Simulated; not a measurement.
**InP (F-43m): cell relaxations under several functionals, by script**

Aim: cell relaxations under several functionals, for InP (F-43m), run from a script.

The COD entry's cell or inner coordinates are ideal or old and differ from later refinements, so a difference from it is no clean test against experiment.

Program: an electronic-structure code through its Python package. The levels of theory stand in the script. These are calculated values, not measurements.

**1. The structure**

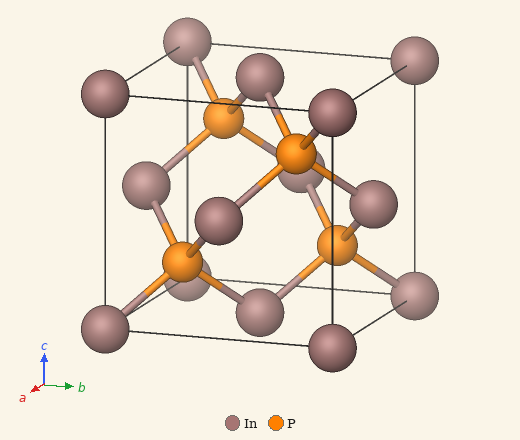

The structure that the script starts from, seen slightly off an axis (indium brown, phosphorus orange). The cell is the conventional one. Atoms on cell faces are repeated.

No structure file is read: the coordinates are typed or built in the script.

**2. Script**

The input, lattice_inp.py:

```python
"""Relaxed cell of InP under several functionals."""

import warnings

import dft as az
import numpy as np

def edges_and_angles(cell):
    cell = np.asarray(cell)
    a, b, c = np.linalg.norm(cell, axis=1)
    cosines = cell[1] @ cell[2] / (b * c), cell[0] @ cell[2] / (a * c), cell[0] @ cell[1] / (a * b)
    return (a, b, c, *np.degrees(np.arccos(cosines)))

warnings.simplefilter("ignore", az.DeckWarning)

xtal = (
    az.Lattice.fcc(5.861)
    .space_group(216)
    .atom("In", [0.0, 0.0, 0.0])
    .atom("P", [0.25, 0.25, 0.75])
    .primitive()
)

base = (
    xtal.calculation()
    .occupations("fixed")
    .kpoints(8, 8, 8)
    .relax(cell=True, force_tolerance=0.02)
)

levels = [("pbe", "none"), ("rpbe", "none"), ("r2scan", "rvv10"), ("r2scan", "d4")]
print("level            a       b       c    alpha   beta  gamma  V/atom  steps")
for name, dispersion in levels:
    seen = []
    run = base.functional(name, dispersion=dispersion).session().plan()
    outcome = run.execute(on_event=lambda e: seen.append(e) if e["event"] == "relax_step" else None)
    cell = outcome.lattice.cell_ang
    label = name if dispersion == "none" else f"{name}+{dispersion}"
    print("{:13s} {:7.4f} {:7.4f} {:7.4f} {:6.2f} {:6.2f} {:6.2f}".format(label, *edges_and_angles(cell)), f"{abs(np.linalg.det(cell)) / len(outcome.lattice.sites):7.3f} {len(seen):5d}")
```

**3. Launch**

The run is started by

```sh
$ python lattice_inp.py
```

Log:

```text
level            a       b       c    alpha   beta  gamma  V/atom  steps
pbe            4.2144  4.2144  4.2144  60.00  60.00  60.00  26.465     4
rpbe           4.2560  4.2560  4.2560  60.00  60.00  60.00  27.255     4
r2scan+rvv10   4.1620  4.1620  4.1620  60.00  60.00  60.00  25.489     4
r2scan+d4      4.1632  4.1632  4.1632  60.00  60.00  60.00  25.512     4
```

Run time: 39 s. Hardware: 1 thread of Intel Xeon 6975P-C (Granite Rapids), shared host; peak memory 0.68 GiB.

**4. Run by run**

One row for each of the 4 runs:

```tsv
run	functional	dispersion	energy (eV/atom)	final volume (Å³/atom)	pressure (GPa)	gap on the mesh (eV)	SCF cycles in all	CPU time (s)
1	pbe	none	-3177.0033	26.46	-0.03	0.44	22	4.9
2	rpbe	none	-3182.8580	27.26	-0.05	0.41	22	5
3	r2scan	rvv10	-3184.6581	25.49	0.00	1.06	20	17
4	r2scan	d4	-3185.9864	25.51	0.00	1.09	20	10
```

Totals hang on method, basis and potentials, so only like runs compare.

**5. Path of the relaxation of run 1**

The steps of the relaxation:

| step | energy from step 1 (eV/cell) | largest force component (eV/Å) | pressure (GPa) | volume (Å³) |
| --- | --- | --- | --- | --- |
| 1 | 0.0000 | 0.0000 | 3.34 | 50.33 |
| 2 | -0.0245 | 0.0000 | -0.34 | 53.21 |
| 3 | -0.0249 | 0.0000 | -0.03 | 52.93 |
| 4 | -0.0255 | 0.0000 | -0.03 | 52.93 |

Step 1 is the start. Step 4 repeats the geometry before it on a plane-wave basis chosen anew for that cell, so its energy need not be comparable with the rows above.

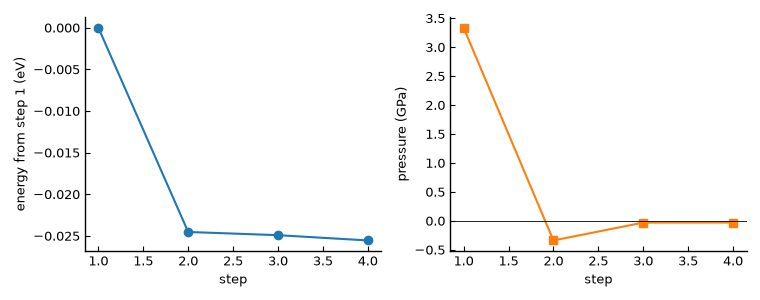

Energy and pressure along the relaxation.

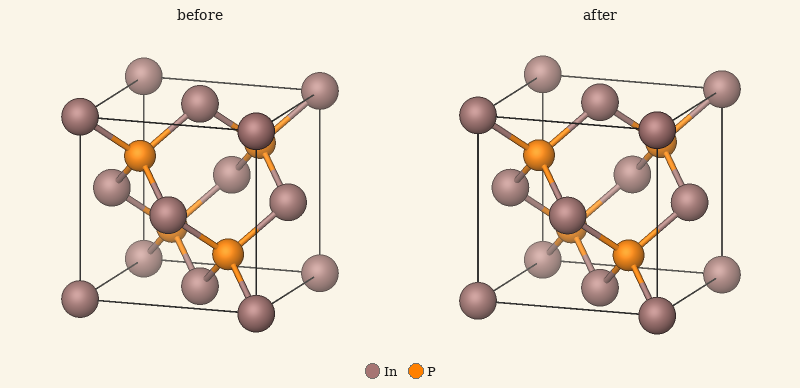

The structure before (left) and after (right) the relaxation, drawn at the same scale. The change is too small to see at this scale.

Lengths and angles in the start's conventional setting:

|  | before | after | change |
| --- | --- | --- | --- |
| a (Å) | 5.861 | 5.960 | +1.7 % |
| b (Å) | 5.861 | 5.960 | +1.7 % |
| c (Å) | 5.861 | 5.960 | +1.7 % |
| volume (Å³/atom) | 25.17 | 26.46 | +5.2 % |
| shortest distance (Å) | 2.538 | 2.581 | +1.7 % |
| space group (0.01 Å) | F-43m | F-43m | same |

Forces and stress were held to the start's 24 operations: a distortion of lower symmetry was not tested.

**6. Path of the relaxation of run 4**

Relaxation path:

| step | energy from step 1 (eV/cell) | largest force component (eV/Å) | pressure (GPa) | volume (Å³) |
| --- | --- | --- | --- | --- |
| 1 | 0.0000 | 0.0000 | 0.98 | 50.33 |
| 2 | -0.0019 | 0.0000 | -0.20 | 51.17 |
| 3 | -0.0020 | 0.0000 | 0.00 | 51.02 |
| 4 | -0.0021 | 0.0000 | 0.00 | 51.02 |

Step 1 is the start. Step 4 repeats the geometry before it on a plane-wave basis chosen anew for that cell, so its energy need not be comparable with the rows above.

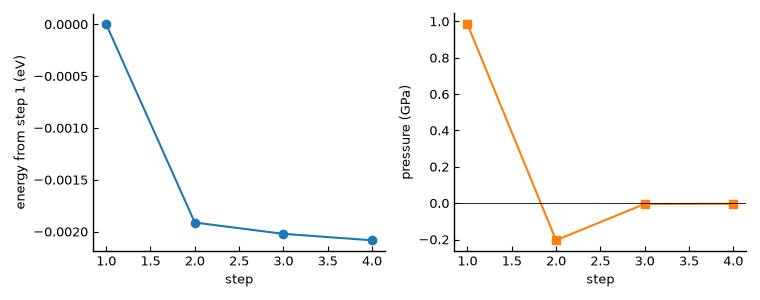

Energy and pressure along the relaxation.

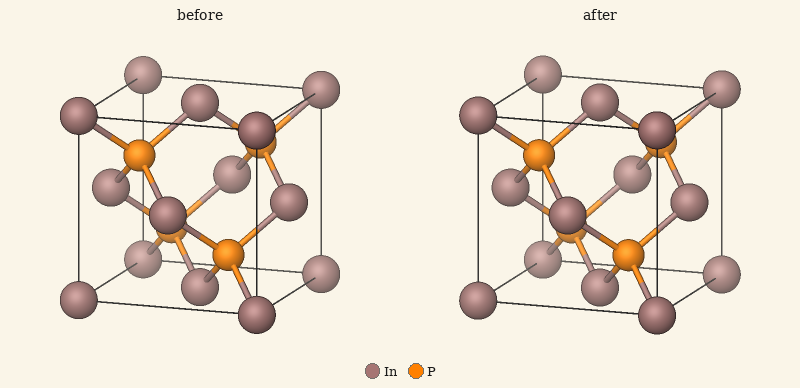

Before and after, at one scale. The change is too small to see at this scale.

Lengths and angles in the start's conventional setting:

|  | before | after | change |
| --- | --- | --- | --- |
| a (Å) | 5.861 | 5.888 | +0.5 % |
| b (Å) | 5.861 | 5.888 | +0.5 % |
| c (Å) | 5.861 | 5.888 | +0.5 % |
| volume (Å³/atom) | 25.17 | 25.51 | +1.4 % |
| shortest distance (Å) | 2.538 | 2.549 | +0.5 % |
| space group (0.01 Å) | F-43m | F-43m | same |

Forces and stress were held to the start's 24 operations: a distortion of lower symmetry was not tested.

**7. Results**

| quantity | value |
| --- | --- |
| runs compared | 4 |
| relaxed volume | 25.49 (r2scan rvv10) to 27.26 Å³/atom (rpbe) |
| gap on the mesh | 0.41 (run 2) to 1.09 eV (run 4) |

What this shows: From smallest to largest: r2SCAN+RVV10 (25.49 Å³ an atom, +1.3 % against the start), r2SCAN+D4 (25.51 Å³ an atom, +1.4 % against the start), PBE (26.46 Å³ an atom, +5.2 % against the start) and RPBE (27.26 Å³ an atom, +8.3 % against the start). The spread is 6.9 % in volume. In run 1, the volume grew by 5.2 % over 2 moves, and the space group stayed F-43m. In run 4, over 2 moves the cell grew by 1.4 % in volume, and the space group stayed F-43m. What to keep in mind:
- Forces vanish by symmetry, so the ions can't move, and the end may be a saddle.
- Edges and angles that the script prints are those of the cell as typed, here a primitive one.
- Of the deposited cell: the entry's cell lengths or inner coordinates differ somewhat from later room-temperature determinations.
